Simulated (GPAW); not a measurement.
# The Ti L₃ edge of TiSe beside the emission into the same level

TiSe, hexagonal, space group P6₃/mmc (No. 194); a = 3.559 Å and c = 6.220 Å. The nearest neighbours of the Ti atom in question are six Se at 2.58 Å. GPAW gave the spectrum, with LDA and dipole transitions into the empty bands. The core level stays filled, so the final states are those of the ground state. Each line is drawn as a Gaussian of 0.9 eV full width that widens to 3.5 eV at 25 eV.

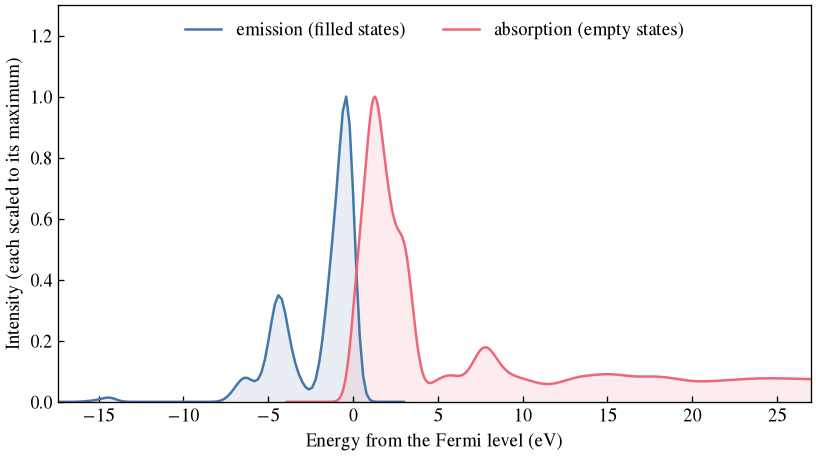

The emission is strongest 0.4 eV below the Fermi level, the absorption 1.3 eV above it. There is no gap on the mesh used, so the filled and empty parts meet. Both parts show the d and s character at the Ti atom: emission that of the filled bands, absorption that of the empty ones. Such bands belong to the neighbours as well. Only the L₃ part is shown: the L₂ edge isn't added. The coupling between the 2p hole and the 3d electrons, which reshapes the L edges of such metals, is left out. The missing core hole would change the absorption, in the first few eV most of all.

Values given without a source come from calculations.

Run times and hardware (GPAW, LDA, TiSe, 4 atoms, cutoff 430 eV), all on 4 MPI ranks of Intel Xeon Platinum 8488C (Sapphire Rapids), shared host:

| run | k-mesh | spectrum's k-mesh | empty bands | wall time |
| --- | --- | --- | --- | --- |
| SCF | 8×8×4 | – | – | 11 s |
| core-level spectrum | 11×11×6 | 9×9×5 | 54 | 35 s |
